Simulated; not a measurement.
# Magnetic order of EuCuAs against temperature

EuCuAs in the hexagonal space group P6₃/mmc, with a = 4.199 Å and c = 8.334 Å. Exchange couplings were computed with PBEsol+U (a plane-wave cutoff of 420 eV and 10 × 10 × 4 k-points), with U = 6 eV on Eu f, in the ferromagnetic state. A classical Heisenberg model with these couplings (pairs out to 11.1 Å, 800 spins in a periodic cell) was then sampled by Monte Carlo. The order parameter is 1 when all spins follow the pattern of the state that the couplings come from.

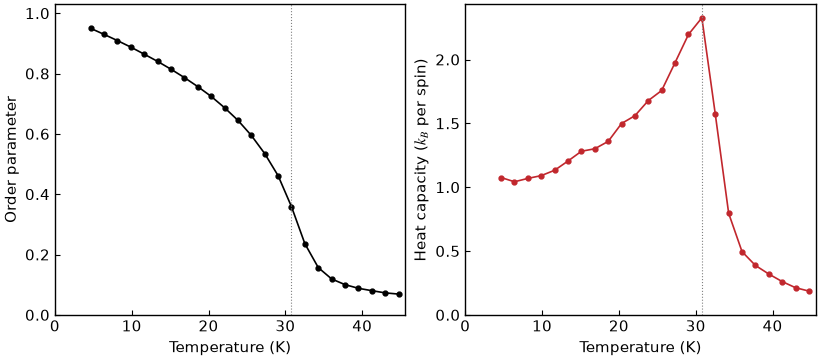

**Read the transition temperature off the plots.** The heat capacity is highest at 31 K, and the order parameter falls through one half at 28 K.

**Mean-field theory with the same couplings gives 39 K. How far is that from the simulation, and why?** It lies 26 % above the peak. Mean-field theory leaves out fluctuations; the small cell also moves the peak down by a few per cent.

The real crystal takes a spiral order below about 14.5 K (arXiv:2305.00295); these couplings favour a collinear order instead. The cell is a computed one from the Materials Project, not a measured one.

The run (SCF, exchange couplings and bands, from a saved state, PBEsol+U, spin-polarised, EuCuAs, 6 atoms, k-mesh 10×10×4, cutoff 420 eV) took 8.4 min on 8 threads of Intel Xeon Platinum 8259CL at 2.50GHz (Skylake/Cascade Lake), shared host. The earlier runs whose files it reads are not counted.
